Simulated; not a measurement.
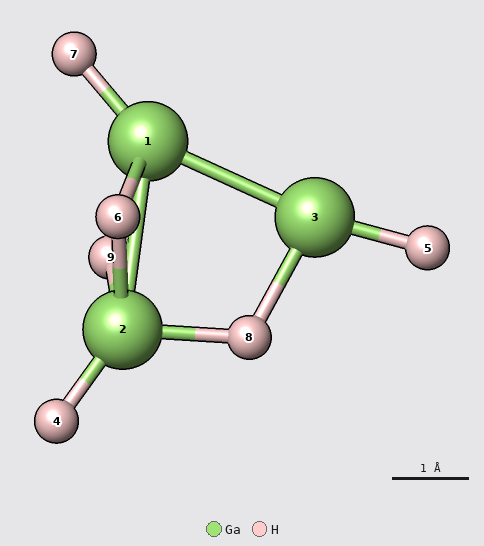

*The structure (ball-and-stick view, seen at a tilt; atoms are numbered from 1 in the order of the input). Sticks mark near contacts.*

Bond lengths as drawn: Ga–Ga 2.44 to 2.60 Å and Ga–H 1.54 to 1.87 Å.

Single-point calculation, with input and output: Ga₃H₆

- system: Ga₃H₆, multiplicity 6
- method: UKS B2PLYP/def2-SVP

Some settings of this run were made unusual or wrong on purpose. The geometry comes from this level: PBE0-D4/def2-SVP.

### Log
```
Functional definition: B2PLYP
  name "B2PLYP"
  cite "Grimme, J. Chem. Phys. 124, 034108 (2006) doi:10.1063/1.2148954"
  cite "Becke, Phys. Rev. A 38, 3098 (1988) doi:10.1103/PhysRevA.38.3098"
  cite "Lee, Yang & Parr, Phys. Rev. B 37, 785 (1988) doi:10.1103/PhysRevB.37.785"
  parameter a = 0.53
  parameter c = 0.27
  exchange = (1 - a)*b88_x + a*exact_x
  correlation = (1 - c)*lyp_c + c*(mp2_os + mp2_ss)
1269 factors; integrals over basis functions are off by at most 1.5e-3 eV
mean field evaluation 1: about -157160.9852 eV, gradient 1.4e1 eV
mean field evaluation 2: about -157160.9869 eV, gradient 1.4e1 eV
mean field evaluation 4: about -157161.9743 eV, gradient 1.9e0 eV
mean field evaluation 8: about -157162.3092 eV, gradient 5.0e-1 eV
mean field evaluation 16: about -157162.3449 eV, gradient 1.0e-2 eV
mean field evaluation 32: about -157162.3449 eV, gradient 4.0e-6 eV
mean field -157162.34486067 eV, -5775.6096451660 hartree, gradient 4.0e-6 eV, S^2 8.764155; 4 other end points of the search recorded, 0 dependent functions left out
27 core orbitals not correlated: weight in the atoms' cores, before any rotation towards them, 1.000 or more for the frozen orbitals, at most 0.000 for the correlated occupied ones
reference -157162.34503660 eV, -5775.6096516314 hartree; 25, 20 occupied and 74, 79 virtual orbitals, 1269 factors
second order -22.50040078 eV of doubles, -0.00000000 eV of singles
Total energy: -157168.42014481 eV, -5775.8329077403 hartree
```

The run was set up as follows.

### The input
```yaml
crystal:
  periodic: [false, false, false]
  atoms:
    - {symbol: Ga, position_ang: [-0.702305, 1.087907, -0.759540]}
    - {symbol: Ga, position_ang: [0.338382, -0.056495, 1.325567]}
    - {symbol: Ga, position_ang: [0.170494, -1.073796, -1.484990]}
    - {symbol: H, position_ang: [0.705989, -0.098329, 2.817968]}
    - {symbol: H, position_ang: [0.637615, -2.379337, -2.181777]}
    - {symbol: H, position_ang: [0.804183, 1.204708, 0.244681]}
    - {symbol: H, position_ang: [-1.407111, 2.438808, -0.969214]}
    - {symbol: H, position_ang: [0.711157, -1.329566, 0.281724]}
    - {symbol: H, position_ang: [-1.258393, 0.206100, 0.725591]}
basis:
  gaussian: {orbitals: def2-SVP}
magnetization: {spin_polarized: true, initial_magnetization: 5}
hamiltonian: {xc: {name: B2PLYP}}
scf: {lower_state_search: light}
```

Run as:
```bash
dft run in.yaml --threads 4 --pin off --events-out ev --progress --plain --max-ram 3916MiB
```

### Outcome

```csv
quantity,value
outcome,converged
total energy,−157168.4201 eV
mean-field energy,−157162.3450 eV
⟨S²⟩,8.764
SCF solution under orbital rotations,stable
hardware,"4 threads of Arm Neoverse V1, 95 GiB of memory available, shared host"
wall time,10 s (CPU time 38 s)
peak memory,0.58 GiB
```

### What went wrong

The input was spoiled on purpose: spin. The run converged all the same; its numbers are those of the faulty input and shouldn't be used.
